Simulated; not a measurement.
# CH5AlGe: single-point calculation

System: CH5AlGe.
Method: RKS r2SCAN-D4/def2-TZVPP.

The geometry comes from this level: PBE0-D4/def2-TZVP.

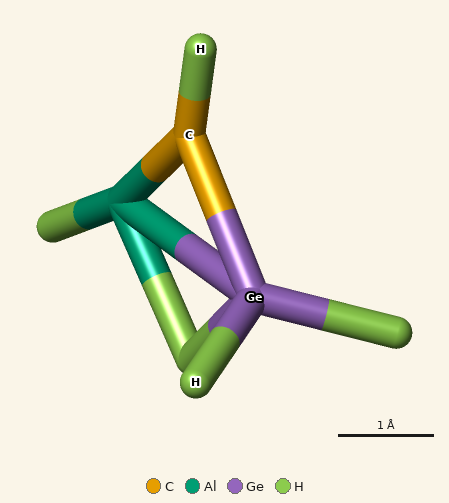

Fig. 1: The input geometry (stick view, seen at a tilt). Sticks mark near contacts. Bond lengths as drawn: Al–C 1.79 Å, Al–Ge 2.59 Å, Al–H 1.57 to 1.90 Å, C–Ge 1.89 Å, C–H 1.08 Å and Ge–H 1.55 to 1.68 Å.

The input
```yaml
crystal:
  periodic: [false, false, false]
  atoms:
    - {symbol: C, position_ang: [-0.661452, 0.188462, -0.424496]}
    - {symbol: Al, position_ang: [-0.046071, 1.167178, 0.947442]}
    - {symbol: Ge, position_ang: [0.323763, -1.291154, 0.219691]}
    - {symbol: H, position_ang: [-1.284069, 0.193441, -1.305366]}
    - {symbol: H, position_ang: [0.904965, -0.385371, 1.505802]}
    - {symbol: H, position_ang: [0.296414, 2.280623, 2.000866]}
    - {symbol: H, position_ang: [1.631010, -1.796074, -0.441853]}
    - {symbol: H, position_ang: [-0.327959, -2.499338, 0.938734]}
basis:
  gaussian: {orbitals: def2-TZVPP}
hamiltonian: {xc: r2scan, dispersion: d4}
```

Launch command:
```bash
dft run in.yaml --threads 2 --pin off --events-out ev --progress --plain --max-ram 4352MiB
```

The program's output
```
Functional definition: r2SCAN
  name "r2SCAN"
  cite "Furness, Kaplan, Ning, Perdew & Sun, J. Phys. Chem. Lett. 11, 8208 (2020) doi:10.1021/acs.jpclett.0c02405"
  cite "Furness, Kaplan, Ning, Perdew & Sun, J. Phys. Chem. Lett. 11, 9248 (2020) doi:10.1021/acs.jpclett.0c03077"
  parent r2scan
  parameter k0 = 0.174
  parameter k1 = 0.065
  parameter a1 = 4.9479
  exchange = r2scan_x(k0 = k0, k1 = k1, a1 = a1)
  correlation = r2scan_c
1102 factors; their error is unknown
mean field evaluation 1: about -64216.4192 eV, gradient 7.6e1 eV
mean field evaluation 2: about -64164.3189 eV, gradient 1.2e2 eV
mean field evaluation 4: about -64229.8462 eV, gradient 1.5e1 eV
mean field evaluation 8: about -64230.2286 eV, gradient 1.8e-1 eV
mean field evaluation 16: about -64230.2117 eV, gradient 1.5e-4 eV
mean field -64230.21174912 eV, -2360.4167449790 hartree, gradient 5.2e-5 eV, S^2 0.000000; 0 other end points of the search recorded, 0 dependent functions left out
reference -64230.21176202 eV, -2360.4167454530 hartree; 28, 28 occupied and 163, 163 virtual orbitals, 1102 factors
Total energy: -64230.24655118 eV, -2360.4180239311 hartree
```

Summary

- outcome: converged
- total energy: −64230.2466 eV
- mean-field energy: −64230.2118 eV
- dispersion energy: −0.0348 eV
- SCF solution under orbital rotations: stable
- hardware: 2 threads of Intel Xeon @ 2.50GHz, 31 GiB of memory available, shared host
- wall time: 4.5 s (CPU time 8.4 s)
- peak memory: 0.25 GiB
